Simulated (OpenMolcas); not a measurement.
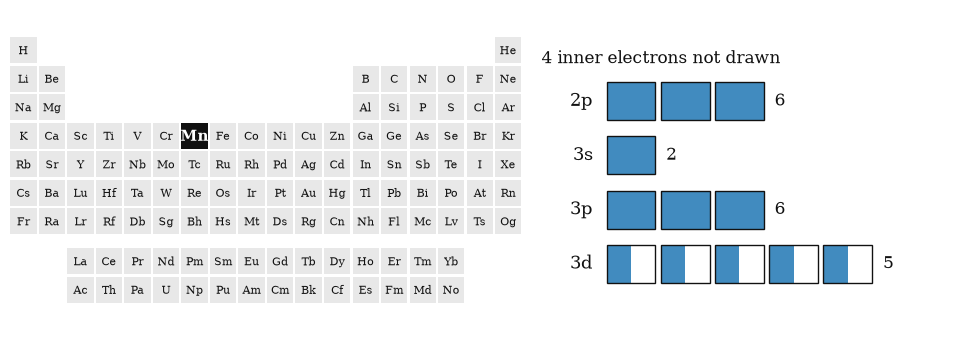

Left, the place of manganese in the periodic table; right, the outer shells of the leading configuration of the lowest level: a box for each of the 2l + 1 orbitals, shaded by the share of the shell that is filled, with the electron count at the right.

**Mn²⁺: multiconfigurational calculation (part 1 of 2)**

Mn²⁺, among 6 point charges of −2 e at 2.14 Å, octahedron (Oh), whose field is part of the energies. Computed at this level: state-averaged CASSCF, active space 5 electrons in the shell 3d, basis ANO-RCC-VTZP, DKH2 scalar Hamiltonian, spin-orbit coupling by RASSI with atomic mean-field integrals (OpenMolcas).

**Summary**

| quantity | value |
| --- | --- |
| outcome | converged |
| energy of the lowest spin-free term | −1162.54700 hartree |
| energy of the lowest spin-orbit level | −1162.54707 hartree |
| largest spread among components of a term | 0.0 cm⁻¹ |
| hardware | 1 thread of Arm Neoverse V2, 24 GiB of memory available, shared host |
| wall time | 23 s |

**Notes**

Without dynamic correlation the splittings between terms come out too large, often by 20 to 50 %. Caveats: point charges lack covalency, field too small at true ligand charges; small active space favours high spin, ground spin may be wrong.

**The input**
```
&GATEWAY
Coord
1

Mn 0.0 0.0 0.0
Basis=ANO-RCC-VTZP
Group=XYZ
NoMove
AngMom=0.0 0.0 0.0
AMFI
XField
3 Angstrom 0
2.140000 0.000000 0.000000 -2.000000
0.000000 2.140000 0.000000 -2.000000
0.000000 0.000000 2.140000 -2.000000
&SEWARD
&RASSCF
FileOrb=start.orb
Symmetry=1
Spin=6
nActEl=5 0 0
Inactive=3 6
Ras2=5 0
CIRoot=1 1 1
SDav=1
CIMx=300
Iter=120 100
PrWF=0.3
OrbListing=Nothing
MaxOrb=0
>>> COPY $Project.JobIph JOB001
&RASSCF
FileOrb=start.orb
Symmetry=1
Spin=4
nActEl=5 0 0
Inactive=3 6
Ras2=5 0
CIRoot=24 24 1
SDav=24
CIMx=300
Iter=120 100
PrWF=0.3
OrbListing=Nothing
MaxOrb=0
>>> COPY $Project.JobIph JOB002
&RASSCF
FileOrb=start.orb
Symmetry=1
Spin=2
nActEl=5 0 0
Inactive=3 6
Ras2=5 0
CIRoot=75 75 1
SDav=75
CIMx=300
Iter=120 100
PrWF=0.3
OrbListing=Nothing
MaxOrb=0
>>> COPY $Project.JobIph JOB003
&RASSI
NrOfJobIphs=3 1 24 75
1
1 2 3 4 5 6 7 8 9 10 11 12 13 14 15 16 17 18 19 20 21 22 23 24
1 2 3 4 5 6 7 8 9 10 11 12 13 14 15 16 17 18 19 20 21 22 23 24 25 26 27
28 29 30 31 32 33 34 35 36 37 38 39 40 41 42 43 44 45 46 47 48 49 50 51
52 53 54 55 56 57 58 59 60 61 62 63 64 65 66 67 68 69 70 71 72 73 74 75
IphNames
JOB001
JOB002
JOB003
EJob
SpinOrbit
DIPRint=1.0
SOCoupling=1000.0
Subsets=2
Property=9
'ANGMOM' 1 'ANGMOM' 2 'ANGMOM' 3 'MLTPL  1' 1 'MLTPL  1' 2 'MLTPL  1' 3
'AMFI' 1 'AMFI' 2 'AMFI' 3
SOProperty=3
'ANGMOM' 1 'ANGMOM' 2 'ANGMOM' 3
```

The file start.orb holds starting orbitals from an earlier step. A driver script formed the levels outside the program, from RASSI's spin-orbit matrix and the active-space energies, averaged over the components of each term or state.

Launched with:
```bash
OMP_NUM_THREADS=1 MOLCAS_MEM=1689 MOLCAS_PROJECT=a pymolcas a.inp > a.log  # once for each step of the input, in one work folder
```

**The program's output (extracts)**
```
--- SEWARD ---
Basis set label: MN.ANO-RCC...6S5P3D2F1G.

      Electronic valence basis set:
      ------------------
      Associated Effective Charge  25.000000 au
      Associated Actual Charge     25.000000 au
      Nuclear Model: Point charge

      Shell  nPrim  nBasis  Cartesian Spherical Contaminant
         s      21       6        X
         p      15       5        X
         d      10       3                 X
         f       6       2                 X
         g       4       1                 X
                  Relativistic Douglas-Kroll-Hess integrals:
                    - DKH order of Hamiltonian: 2
                    - DKH order of Properties : 0
                  Atomic mean-field integrals
--- RASSCF ---
Wave function specifications:
      -----------------------------

      Number of closed shell electrons          18
      Number of electrons in active shells       5
      Max number of holes in RAS1 space          0
      Max nr of electrons in RAS3 space          0
      Number of inactive orbitals                9
      Number of active orbitals                  5
      Number of secondary orbitals              45
      Spin quantum number                      2.5
      State symmetry                             1
Orbital specifications:
      -----------------------

      Symmetry species                           1   2
                                                ag  au
      Frozen orbitals                            0   0
      Inactive orbitals                          3   6
      Active orbitals                            5   0
      RAS1 orbitals                              0   0
      RAS2 orbitals                              5   0
      RAS3 orbitals                              0   0
      Secondary orbitals                        22  23
      Deleted orbitals                           0   0
      Number of basis functions                 30  29
      Number of CSFs                             1
      Number of root(s) required                 1
      Iter CI   SX   CI       RASSCF       Energy    max ROT     max BLB   max BLB  Level Ln srch  Step   QN
          iter iter root      energy       change     param      element    value   shift minimum  type update
 Nr of preliminary CI iterations:   1
      Total energies have been shifted. Add                -1000.00 au
        1   1   11    1  -162.51669473    0.00E+00   8.76E-02    8  16 1  1.23E-01*  0.37   0.00    SX    NO
        2   1   11    1  -162.54255028   -2.59E-02* -1.81E-02    4  10 2  8.81E-02*  0.47   0.00    SX    NO
        3   1   11    1  -162.54612831   -3.58E-03*  1.09E-02    6  12 2 -2.99E-02*  0.43   0.00    SX    NO
        4   1   10    1  -162.54680557   -6.77E-04* -4.63E-03    5  11 2  1.77E-02*  0.45   0.00    SX    NO
        5   1   10    1  -162.54695868   -1.53E-04* -1.37E-03    6  12 2 -7.60E-03*  0.44   0.69    QN   YES
        6   1    7    1  -162.54700217   -4.35E-05*  2.54E-04    6  14 1  4.35E-04*  0.44   1.02    QN   YES
        7   1    7    1  -162.54700255   -3.85E-07*  1.34E-04    6  14 1  1.30E-04*  0.44   1.53    LS   YES
        8   1    7    1  -162.54700261   -5.20E-08*  3.14E-05    6  12 2  5.69E-05   0.44   1.00    QN   YES
        9   1    5    1  -162.54700261   -6.97E-09  -6.25E-06    4  10 2 -7.86E-06   0.44   1.11    QN   YES
      Convergence after  9 iterations
       10   1    5    1  -162.54700261   -2.29E-10  -6.25E-06    5  11 2 -4.16E-06   0.44   1.11    QN   YES
      Natural orbitals and occupation numbers for root  1
      sym 1:   1.000000   1.000000   1.000000   1.000000   1.000000
::    RASSCF root number  1 Total energy:  -1162.54700261
--- RASSCF ---
Wave function specifications:
      -----------------------------

      Number of closed shell electrons          18
      Number of electrons in active shells       5
      Max number of holes in RAS1 space          0
      Max nr of electrons in RAS3 space          0
      Number of inactive orbitals                9
      Number of active orbitals                  5
      Number of secondary orbitals              45
      Spin quantum number                      1.5
      State symmetry                             1
Orbital specifications:
      -----------------------

      Symmetry species                           1   2
                                                ag  au
      Frozen orbitals                            0   0
      Inactive orbitals                          3   6
      Active orbitals                            5   0
      RAS1 orbitals                              0   0
      RAS2 orbitals                              5   0
      RAS3 orbitals                              0   0
      Secondary orbitals                        22  23
      Deleted orbitals                           0   0
      Number of basis functions                 30  29
      Number of CSFs                            24
      Number of root(s) required                24
      Iter CI   SX   CI       RASSCF       Energy    max ROT     max BLB   max BLB  Level Ln srch  Step   QN
          iter iter root      energy       change     param      element    value   shift minimum  type update
 Nr of preliminary CI iterations:   1
      Total energies have been shifted. Add                -1000.00 au
        1   1    6    0  -162.36083598    0.00E+00   1.88E-02    7  15 1 -2.17E-02*  0.44   0.00    SX    NO
        2   1   10    0  -162.36243089   -1.59E-03* -2.74E-03    6  10 2 -2.13E-02*  0.41   0.00    SX    NO
        3   1    9    0  -162.36263432   -2.03E-04* -3.07E-03    6  10 2  4.22E-03*  0.42   0.00    SX    NO
        4   1    9    0  -162.36266975   -3.54E-05*  7.24E-04    6  10 2 -4.23E-03*  0.41   0.00    SX    NO
        5   1    9    0  -162.36267724   -7.50E-06*  4.28E-04    6  10 2  1.49E-03*  0.42   0.69    QN   YES
        6   1    7    0  -162.36267956   -2.32E-06* -1.04E-04    4  12 1 -1.11E-04*  0.42   1.05    QN   YES
        7   1    7    0  -162.36267961   -5.09E-08*  3.66E-05    6  10 2 -4.33E-05   0.42   1.35    QN   YES
        8   1    4    0  -162.36267962   -4.78E-09  -3.00E-06    8  16 1  4.95E-06   0.42   1.03    QN   YES
      Convergence after  8 iterations
        9   1    4    0  -162.36267962   -3.84E-11  -3.00E-06    6  14 1  1.24E-06   0.42   1.03    QN   YES
      Natural orbitals and occupation numbers for root  1
      sym 1:   1.008683   1.005731   0.203450   1.796095   0.986042
      Natural orbitals and occupation numbers for root  2
      sym 1:   1.008156   1.796902   0.202712   1.004854   0.987377
      Natural orbitals and occupation numbers for root  3
      sym 1:   1.796541   1.005222   0.986781   1.008415   0.203041
::    RASSCF root number  1 Total energy:  -1162.41075296
::    RASSCF root number  2 Total energy:  -1162.41075296
::    RASSCF root number  3 Total energy:  -1162.41075296
::    RASSCF root number  4 Total energy:  -1162.40402157
::    RASSCF root number  5 Total energy:  -1162.40402157
::    RASSCF root number  6 Total energy:  -1162.40402157
::    RASSCF root number  7 Total energy:  -1162.40159847
::    RASSCF root number  8 Total energy:  -1162.40159847
::    RASSCF root number  9 Total energy:  -1162.40047716
::    RASSCF root number 10 Total energy:  -1162.37010324
::    RASSCF root number 11 Total energy:  -1162.37010324
::    RASSCF root number 12 Total energy:  -1162.37010324
::    RASSCF root number 13 Total energy:  -1162.36980430
::    RASSCF root number 14 Total energy:  -1162.36980430
::    RASSCF root number 15 Total energy:  -1162.36980430
::    RASSCF root number 16 Total energy:  -1162.36462920
::    RASSCF root number 17 Total energy:  -1162.36462920
::    RASSCF root number 18 Total energy:  -1162.30600005
::    RASSCF root number 19 Total energy:  -1162.30600005
::    RASSCF root number 20 Total energy:  -1162.30600005
::    RASSCF root number 21 Total energy:  -1162.29744108
::    RASSCF root number 22 Total energy:  -1162.29744108
::    RASSCF root number 23 Total energy:  -1162.29744108
::    RASSCF root number 24 Total energy:  -1162.29700874
--- RASSCF ---
Wave function specifications:
      -----------------------------

      Number of closed shell electrons          18
      Number of electrons in active shells       5
      Max number of holes in RAS1 space          0
      Max nr of electrons in RAS3 space          0
      Number of inactive orbitals                9
      Number of active orbitals                  5
      Number of secondary orbitals              45
      Spin quantum number                      0.5
      State symmetry                             1
Orbital specifications:
      -----------------------

      Symmetry species                           1   2
                                                ag  au
      Frozen orbitals                            0   0
      Inactive orbitals                          3   6
      Active orbitals                            5   0
      RAS1 orbitals                              0   0
      RAS2 orbitals                              5   0
      RAS3 orbitals                              0   0
      Secondary orbitals                        22  23
      Deleted orbitals                           0   0
      Number of basis functions                 30  29
      Number of CSFs                            75
      Number of root(s) required                75
      Iter CI   SX   CI       RASSCF       Energy    max ROT     max BLB   max BLB  Level Ln srch  Step   QN
          iter iter root      energy       change     param      element    value   shift minimum  type update
 Nr of preliminary CI iterations:   1
      Total energies have been shifted. Add                -1000.00 au
        1   1    9    0  -162.25321591    0.00E+00   9.27E-03    6  14 1 -1.20E-02*  0.41   0.00    SX    NO
        2   1   10    0  -162.25381692   -6.01E-04* -1.39E-03    6  10 2 -1.33E-02*  0.40   0.00    SX    NO
        3   1    9    0  -162.25389672   -7.98E-05*  1.62E-03    6  10 2  3.03E-03*  0.40   0.00    SX    NO
        4   1    9    0  -162.25391173   -1.50E-05*  4.76E-04    6  10 2 -2.87E-03*  0.40   0.00    SX    NO
        5   1    8    0  -162.25391522   -3.49E-06*  2.40E-04    6  10 2  1.13E-03*  0.40   0.67    QN   YES
        6   1    7    0  -162.25391646   -1.24E-06* -4.99E-05    4  12 1 -5.03E-05   0.40   1.04    QN   YES
        7   1    7    0  -162.25391648   -1.98E-08*  1.95E-05    6  10 2 -2.76E-05   0.40   1.39    QN   YES
        8   1    4    0  -162.25391648   -2.10E-09   1.58E-06    6  14 1  2.42E-06   0.40   1.02    QN   YES
      Convergence after  8 iterations
        9   1    4    0  -162.25391648   -1.32E-11   1.58E-06    6  14 1  6.30E-07   0.40   1.02    QN   YES
      Natural orbitals and occupation numbers for root  1
      sym 1:   1.652090   1.070764   0.375348   1.644146   0.257652
      Natural orbitals and occupation numbers for root  2
      sym 1:   1.646304   1.653611   1.068481   0.258137   0.373466
      Natural orbitals and occupation numbers for root  3
      sym 1:   0.252940   1.632541   1.089247   1.633496   0.391776
::    RASSCF root number  1 Total energy:  -1162.35245476
::    RASSCF root number  2 Total energy:  -1162.35245476
::    RASSCF root number  3 Total energy:  -1162.35245476
::    RASSCF root number  4 Total energy:  -1162.34819144
::    RASSCF root number  5 Total energy:  -1162.34554123
::    RASSCF root number  6 Total energy:  -1162.34554123
::    RASSCF root number  7 Total energy:  -1162.34554123
::    RASSCF root number  8 Total energy:  -1162.34500305
::    RASSCF root number  9 Total energy:  -1162.34500305
::    RASSCF root number 10 Total energy:  -1162.34500305
::    RASSCF root number 11 Total energy:  -1162.34302342
::    RASSCF root number 12 Total energy:  -1162.34302342
::    RASSCF root number 13 Total energy:  -1162.33920290
::    RASSCF root number 14 Total energy:  -1162.32434472
::    RASSCF root number 15 Total energy:  -1162.32434472
::    RASSCF root number 16 Total energy:  -1162.32434472
::    RASSCF root number 17 Total energy:  -1162.31912873
::    RASSCF root number 18 Total energy:  -1162.31912873
::    RASSCF root number 19 Total energy:  -1162.31069117
::    RASSCF root number 20 Total energy:  -1162.31069117
::    RASSCF root number 21 Total energy:  -1162.31069117
::    RASSCF root number 22 Total energy:  -1162.30320587
::    RASSCF root number 23 Total energy:  -1162.30304702
::    RASSCF root number 24 Total energy:  -1162.30304702
::    RASSCF root number 25 Total energy:  -1162.30304702
::    RASSCF root number 26 Total energy:  -1162.29595295
::    RASSCF root number 27 Total energy:  -1162.29595295
::    RASSCF root number 28 Total energy:  -1162.29595295
::    RASSCF root number 29 Total energy:  -1162.29249877
::    RASSCF root number 30 Total energy:  -1162.29249877
```

(Continued in part 2.)
